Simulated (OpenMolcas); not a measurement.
Multiconfigurational calculation, with input and output: Ni²⁺

System: Ni²⁺, among 6 point charges of −1.43 e at 1.95 Å, octahedron (Oh), whose field is part of the energies.
Method: state-averaged CASSCF, active space 8 electrons in the shell 3d, basis ANO-RCC-VDZP, DKH2 scalar Hamiltonian, spin-orbit coupling by RASSI with atomic mean-field integrals (OpenMolcas).

### Summary

| quantity | value |
| --- | --- |
| outcome | converged |
| energy of the lowest spin-free term | −1522.86432 hartree |
| energy of the lowest spin-orbit level | −1522.86550 hartree |
| largest spread among components of a term | 0.0 cm⁻¹ |
| hardware | 1 thread of Arm Neoverse V1, 112 GiB of memory available, shared host |
| wall time | 6 s |

### Remarks

Without dynamic correlation the splittings between terms come out too large, often by 20 to 50 %. Caveats: point charges lack covalency, field too small at true ligand charges.

### Input file
```
&GATEWAY
Coord
1

Ni 0.0 0.0 0.0
Basis=ANO-RCC-VDZP
Group=XYZ
NoMove
AngMom=0.0 0.0 0.0
AMFI
XField
3 Angstrom 0
1.950000 0.000000 0.000000 -1.430000
0.000000 1.950000 0.000000 -1.430000
0.000000 0.000000 1.950000 -1.430000
&SEWARD
&RASSCF
FileOrb=start.orb
Symmetry=1
Spin=3
nActEl=8 0 0
Inactive=3 6
Ras2=5 0
CIRoot=10 10 1
SDav=10
CIMx=300
Iter=120 100
PrWF=0.3
OrbListing=Nothing
MaxOrb=0
>>> COPY $Project.JobIph JOB001
&RASSCF
FileOrb=start.orb
Symmetry=1
Spin=1
nActEl=8 0 0
Inactive=3 6
Ras2=5 0
CIRoot=15 15 1
SDav=15
CIMx=300
Iter=120 100
PrWF=0.3
OrbListing=Nothing
MaxOrb=0
>>> COPY $Project.JobIph JOB002
&RASSI
NrOfJobIphs=2 10 15
1 2 3 4 5 6 7 8 9 10
1 2 3 4 5 6 7 8 9 10 11 12 13 14 15
IphNames
JOB001
JOB002
EJob
SpinOrbit
DIPRint=1.0
SOCoupling=1000.0
Subsets=2
Property=9
'ANGMOM' 1 'ANGMOM' 2 'ANGMOM' 3 'MLTPL  1' 1 'MLTPL  1' 2 'MLTPL  1' 3
'AMFI' 1 'AMFI' 2 'AMFI' 3
SOProperty=3
'ANGMOM' 1 'ANGMOM' 2 'ANGMOM' 3
```

The file start.orb holds starting orbitals from an earlier step. A driver script formed the levels outside the program, from RASSI's spin-orbit matrix and the active-space energies, averaged over the components of each term or state.

Launched with:
```bash
OMP_NUM_THREADS=1 MOLCAS_MEM=1689 MOLCAS_PROJECT=a pymolcas a.inp > a.log  # once for each step of the input, in one work folder
```

### Output (extracts)
```
--- SEWARD ---
Basis set label: NI.ANO-RCC...5S4P2D1F.

      Electronic valence basis set:
      ------------------
      Associated Effective Charge  28.000000 au
      Associated Actual Charge     28.000000 au
      Nuclear Model: Point charge

      Shell  nPrim  nBasis  Cartesian Spherical Contaminant
         s      21       5        X
         p      15       4        X
         d      10       2                 X
         f       6       1                 X
                  Relativistic Douglas-Kroll-Hess integrals:
                    - DKH order of Hamiltonian: 2
                    - DKH order of Properties : 0
                  Atomic mean-field integrals
--- RASSCF ---
Wave function specifications:
      -----------------------------

      Number of closed shell electrons          18
      Number of electrons in active shells       8
      Max number of holes in RAS1 space          0
      Max nr of electrons in RAS3 space          0
      Number of inactive orbitals                9
      Number of active orbitals                  5
      Number of secondary orbitals              20
      Spin quantum number                      1.0
      State symmetry                             1
Orbital specifications:
      -----------------------

      Symmetry species                           1   2
                                                ag  au
      Frozen orbitals                            0   0
      Inactive orbitals                          3   6
      Active orbitals                            5   0
      RAS1 orbitals                              0   0
      RAS2 orbitals                              5   0
      RAS3 orbitals                              0   0
      Secondary orbitals                         7  13
      Deleted orbitals                           0   0
      Number of basis functions                 15  19
      Number of CSFs                            10
      Number of root(s) required                10
      Iter CI   SX   CI       RASSCF       Energy    max ROT     max BLB   max BLB  Level Ln srch  Step   QN
          iter iter root      energy       change     param      element    value   shift minimum  type update
 Nr of preliminary CI iterations:   1
      Total energies have been shifted. Add                -1000.00 au
        1   1    6    0  -522.74132321    0.00E+00  -8.85E-02    8  15 1  3.35E-01*  0.11   0.00    SX    NO
        2   1    6    0  -522.77091713   -2.96E-02*  5.72E-02    5  11 2  2.71E-01*  0.41   0.00    SX    NO
        3   1    6    0  -522.79514060   -2.42E-02* -4.29E-02    5  11 2 -1.79E-01*  0.17   0.00    SX    NO
        4   1    6    0  -522.80183346   -6.69E-03*  3.50E-02    5  11 2  1.47E-01*  0.35   0.00    SX    NO
        5   1    5    0  -522.80879596   -6.96E-03* -1.41E-02    5  11 2 -1.15E-01*  0.21   0.57    LS   YES
        6   1    5    0  -522.81814693   -9.35E-03* -1.13E-03    4  10 2 -9.29E-03*  0.26   1.07    QN   YES
        7   1    4    0  -522.81819010   -4.32E-05* -1.50E-04    8  15 1  5.74E-04*  0.27   1.05    QN   YES
        8   1    4    0  -522.81819055   -4.53E-07*  6.02E-05    7  14 1 -1.74E-04*  0.27   1.35    QN   YES
        9   1    4    0  -522.81819060   -4.84E-08* -3.81E-06    6  12 2  3.26E-05   0.27   1.05    QN   YES
       10   1    3    0  -522.81819060   -4.64E-10   6.59E-07    6  12 2  5.84E-06   0.27   1.17    QN   YES
      Convergence after 10 iterations
       11   1    3    0  -522.81819060   -1.59E-11   6.59E-07    7  14 1  3.11E-07   0.27   1.17    QN   YES
      Natural orbitals and occupation numbers for root  1
      sym 1:   2.000000   2.000000   1.000000   2.000000   1.000000
      Natural orbitals and occupation numbers for root  2
      sym 1:   1.382856   1.617144   1.382856   2.000000   1.617144
      Natural orbitals and occupation numbers for root  3
      sym 1:   1.314255   1.685745   1.314255   2.000000   1.685745
::    RASSCF root number  1 Total energy:  -1522.86431555
::    RASSCF root number  2 Total energy:  -1522.84798558
::    RASSCF root number  3 Total energy:  -1522.84798558
::    RASSCF root number  4 Total energy:  -1522.84798558
::    RASSCF root number  5 Total energy:  -1522.83520400
::    RASSCF root number  6 Total energy:  -1522.83520400
::    RASSCF root number  7 Total energy:  -1522.83520400
::    RASSCF root number  8 Total energy:  -1522.75600724
::    RASSCF root number  9 Total energy:  -1522.75600724
::    RASSCF root number 10 Total energy:  -1522.75600724
--- RASSCF ---
Wave function specifications:
      -----------------------------

      Number of closed shell electrons          18
      Number of electrons in active shells       8
      Max number of holes in RAS1 space          0
      Max nr of electrons in RAS3 space          0
      Number of inactive orbitals                9
      Number of active orbitals                  5
      Number of secondary orbitals              20
      Spin quantum number                      0.0
      State symmetry                             1
Orbital specifications:
      -----------------------

      Symmetry species                           1   2
                                                ag  au
      Frozen orbitals                            0   0
      Inactive orbitals                          3   6
      Active orbitals                            5   0
      RAS1 orbitals                              0   0
      RAS2 orbitals                              5   0
      RAS3 orbitals                              0   0
      Secondary orbitals                         7  13
      Deleted orbitals                           0   0
      Number of basis functions                 15  19
      Number of CSFs                            15
      Number of root(s) required                15
      Iter CI   SX   CI       RASSCF       Energy    max ROT     max BLB   max BLB  Level Ln srch  Step   QN
          iter iter root      energy       change     param      element    value   shift minimum  type update
 Nr of preliminary CI iterations:   1
      Total energies have been shifted. Add                -1000.00 au
        1   1    3    0  -522.73352455    0.00E+00   3.24E-03    6  13 1 -1.21E-02*  0.27   0.00    SX    NO
        2   1    5    0  -522.73360194   -7.74E-05*  1.93E-03    6  12 2 -1.04E-02*  0.26   0.00    SX    NO
        3   1    5    0  -522.73362080   -1.89E-05*  1.73E-03    6  12 2  6.57E-03*  0.26   0.00    SX    NO
        4   1    5    0  -522.73363257   -1.18E-05* -1.41E-03    6  12 2 -5.85E-03*  0.26   0.00    SX    NO
        5   1    5    0  -522.73364037   -7.80E-06* -6.35E-04    6  12 2  4.76E-03*  0.26   0.55    LS   YES
        6   1    3    0  -522.73365760   -1.72E-05* -8.85E-06    6  13 1 -3.87E-05   0.26   1.00    QN   YES
        7   1    3    0  -522.73365760   -2.12E-09  -2.45E-06    6  12 2 -1.07E-05   0.26   1.26    QN   YES
      Convergence after  7 iterations
        8   1    3    0  -522.73365760   -1.10E-10  -2.45E-06    4  11 1  5.51E-07   0.26   1.26    QN   YES
      Natural orbitals and occupation numbers for root  1
      sym 1:   1.777233   1.973244   1.172320   1.172320   1.904883
      Natural orbitals and occupation numbers for root  2
      sym 1:   1.993007   1.865357   1.172320   1.172320   1.796996
      Natural orbitals and occupation numbers for root  3
      sym 1:   1.389523   1.634566   1.811369   1.419181   1.745361
::    RASSCF root number  1 Total energy:  -1522.78143848
::    RASSCF root number  2 Total energy:  -1522.78143848
::    RASSCF root number  3 Total energy:  -1522.76990357
::    RASSCF root number  4 Total energy:  -1522.76990357
::    RASSCF root number  5 Total energy:  -1522.76990357
::    RASSCF root number  6 Total energy:  -1522.73763932
::    RASSCF root number  7 Total energy:  -1522.73405723
::    RASSCF root number  8 Total energy:  -1522.73405723
::    RASSCF root number  9 Total energy:  -1522.73405723
::    RASSCF root number 10 Total energy:  -1522.72753690
::    RASSCF root number 11 Total energy:  -1522.72753690
::    RASSCF root number 12 Total energy:  -1522.72449135
::    RASSCF root number 13 Total energy:  -1522.72449135
::    RASSCF root number 14 Total energy:  -1522.72449135
::    RASSCF root number 15 Total energy:  -1522.56391748
--- RASSI ---
SPIN-FREE ENERGIES:
  (Shifted by EMIN (a.u.) =      -1522.8643155529)

 SF State       Relative EMIN(au)   Rel lowest level(eV)    D:o, cm**(-1)      L_eff

     1             0.0000000000        0.0000000000              0.0000         3.0
     2             0.0163299689        0.4443610905           3584.0139         3.0
     3             0.0163299689        0.4443610905           3584.0139         3.0
     4             0.0163299689        0.4443610905           3584.0139         3.0
     5             0.0291115578        0.7921658439           6389.2484         3.0
     6             0.0291115578        0.7921658439           6389.2484         3.0
     7             0.0291115578        0.7921658439           6389.2484         3.0
    11             0.0828770702        2.2551999670          18189.4144         2.2
    12             0.0828770702        2.2551999670          18189.4144         2.2
    13             0.0944119878        2.5690810671          20721.0362         2.1
    14             0.0944119878        2.5690810671          20721.0362         2.1
    15             0.0944119878        2.5690810671          20721.0362         2.1
    10             0.1083083177        2.9472194665          23770.9281         1.0
     8             0.1083083177        2.9472194665          23770.9281         1.0
     9             0.1083083177        2.9472194665          23770.9281         1.0
    16             0.1266762283        3.4470357755          27802.2185         4.0
    17             0.1302583192        3.5445094344          28588.3966         4.0
    18             0.1302583192        3.5445094344          28588.3966         4.0
    19             0.1302583192        3.5445094344          28588.3966         4.0
    20             0.1367786515        3.7219367172          30019.4441         3.9
    21             0.1367786515        3.7219367172          30019.4441         3.9
    22             0.1398242073        3.8048105102          30687.8663         4.0
    23             0.1398242073        3.8048105102          30687.8663         4.0
    24             0.1398242073        3.8048105102          30687.8663         4.0
    25             0.3003980688        8.1742478772          65929.7554         0.1
     Dipole printing threshold changed to   1.00000000E+00
Eigenvalues of complex Hamiltonian:
   -----------------------------------
  (Shifted by EMIN (a.u.) =      -1522.8643155529)

 SO State       Relative EMIN(au)   Rel lowest level(eV)    D:o, cm**(-1)     J-value

     1            -0.0011828359        0.0000000000              0.0000         2.9
     2            -0.0011828359        0.0000000000              0.0000         2.8
     3            -0.0011828359        0.0000000000              0.0000         2.8
     4             0.0138603506        0.4093459575           3301.5978         2.8
     5             0.0138603506        0.4093459575           3301.5978         3.2
     6             0.0147469516        0.4334715995           3496.1842         3.2
     7             0.0147469516        0.4334715995           3496.1842         2.2
     8             0.0147469516        0.4334715995           3496.1842         3.2
     9             0.0174120378        0.5059922912           4081.1031         2.4
    10             0.0174120378        0.5059922912           4081.1031         2.4
    11             0.0174120378        0.5059922912           4081.1031         2.4
    12             0.0178681220        0.5184029732           4181.2020         2.4
    13             0.0243829350        0.6956800657           5611.0381         3.2
    14             0.0275220489        0.7810997067           6299.9940         2.8
    15             0.0275220489        0.7810997067           6299.9940         2.8
    16             0.0275220489        0.7810997067           6299.9940         2.5
    17             0.0319226906        0.9008472674           7265.8232         2.1
    18             0.0319226906        0.9008472674           7265.8232         2.1
    19             0.0319226906        0.9008472674           7265.8232         1.9
    20             0.0325528628        0.9179951285           7404.1300         2.1
    21             0.0325528628        0.9179951285           7404.1300         1.5
    22             0.0826628837        2.2815582620          18402.0084         1.3
    23             0.0826628837        2.2815582620          18402.0084         2.1
    24             0.0931114256        2.5658775708          20695.1983         1.3
    25             0.0931114256        2.5658775708          20695.1983         1.8
    26             0.0931114256        2.5658775708          20695.1983         1.7
    27             0.1074121556        2.9550202568          23833.8457         2.0
    28             0.1074121556        2.9550202568          23833.8457         1.0
    29             0.1083413428        2.9803047302          24037.7787         1.8
    30             0.1083413428        2.9803047302          24037.7787         1.0
    31             0.1083413428        2.9803047302          24037.7787         1.8
    32             0.1098534343        3.0214508365          24369.6445         0.7
    33             0.1098534343        3.0214508365          24369.6445         1.0
    34             0.1098534343        3.0214508365          24369.6445         0.7
    35             0.1110873845        3.0550283313          24640.4652         0.1
    36             0.1267795508        3.4820339297          28084.4977         3.2
    37             0.1303475756        3.5791248305          28867.5886         3.8
    38             0.1303475756        3.5791248305          28867.5886         3.5
    39             0.1303475756        3.5791248305          28867.5886         2.1
    40             0.1369173133        3.7578965008          30309.4793         3.4
    41             0.1369173133        3.7578965008          30309.4793         2.8
Weights of the five most important spin-orbit-free states for each spin-orbit state.

 SO State  Total energy (au)           Spin-free states, spin, and weights
 -------------------------------------------------------------------------------------------------------
    1        -0.001183       1 1.0  0.9414    3 1.0  0.0267    4 1.0  0.0223    2 1.0  0.0084   15 0.0  0.0003
    2        -0.001183       1 1.0  0.9414    2 1.0  0.0214    4 1.0  0.0209    3 1.0  0.0151   14 0.0  0.0003
    3        -0.001183       1 1.0  0.9414    2 1.0  0.0276    3 1.0  0.0156    4 1.0  0.0141   13 0.0  0.0004
    4         0.013860       4 1.0  0.4443    2 1.0  0.2554    3 1.0  0.2191    7 1.0  0.0423    5 1.0  0.0262
    5         0.013860       3 1.0  0.3935    2 1.0  0.3572    4 1.0  0.1683    6 1.0  0.0420    5 1.0  0.0268
    6         0.014747       4 1.0  0.4795    2 1.0  0.2364    3 1.0  0.2224    7 1.0  0.0296    5 1.0  0.0234
    7         0.014747       4 1.0  0.4395    3 1.0  0.2545    2 1.0  0.2443    6 1.0  0.0299    5 1.0  0.0298
    8         0.014747       3 1.0  0.4614    2 1.0  0.4576    7 1.0  0.0301    6 1.0  0.0231    4 1.0  0.0193
    9         0.017412       3 1.0  0.4237    4 1.0  0.3509    2 1.0  0.1268    1 1.0  0.0570    5 1.0  0.0182
   10         0.017412       4 1.0  0.4147    2 1.0  0.3843    3 1.0  0.1026    1 1.0  0.0570    7 1.0  0.0177
   11         0.017412       2 1.0  0.3904    3 1.0  0.3752    4 1.0  0.1359    1 1.0  0.0570    6 1.0  0.0168
   12         0.017868       3 1.0  0.3333    2 1.0  0.3333    4 1.0  0.3333    1 1.0  0.0000    7 1.0  0.0000
```

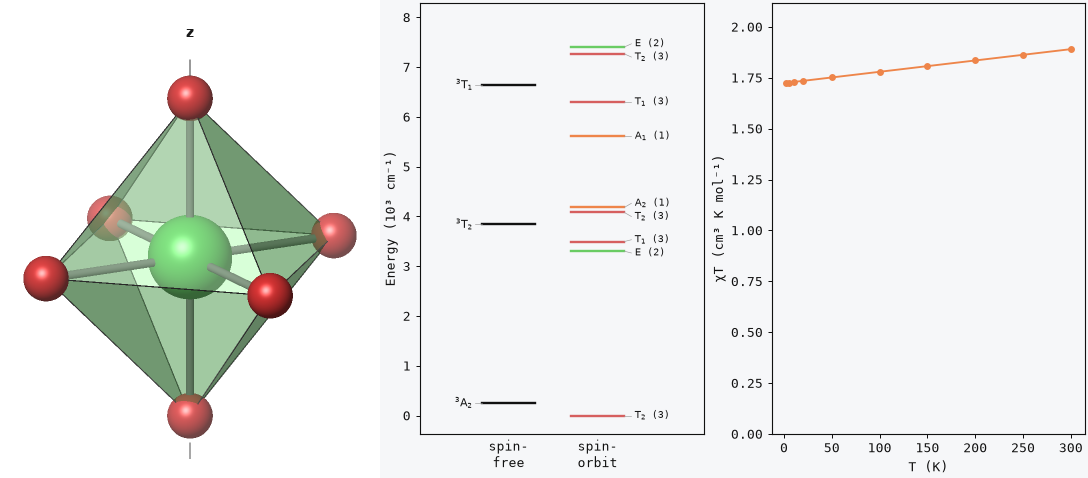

Fig. 1: Ni²⁺ (3d⁸) among 6 point charges of −1.43 e at 1.95 Å, arranged as: octahedron (Oh), with its levels and susceptibility. Labels give the representation in O, Td, D4 or D3 as the site allows (double group for half-integer spin) where it could be assigned and, in brackets, the degeneracy; spin-free states, where drawn, share the zero of the spin-orbit levels. Powder susceptibility by Van Vleck's formula. The ground level is T₂, 3-fold degenerate, 100 % from states of spin multiplicity 3. The next level lies at 3,300 cm⁻¹ (E). The lowest spin-free state is ³A₂, from the free-ion F term; of the same spin there follow at 3,580 cm⁻¹ (³T₂) and 6,390 cm⁻¹ (³T₁) above it. χT is 1.72 cm³ K mol⁻¹ at 2 K and 1.89 at 300 K, an effective moment of 3.89 μB.
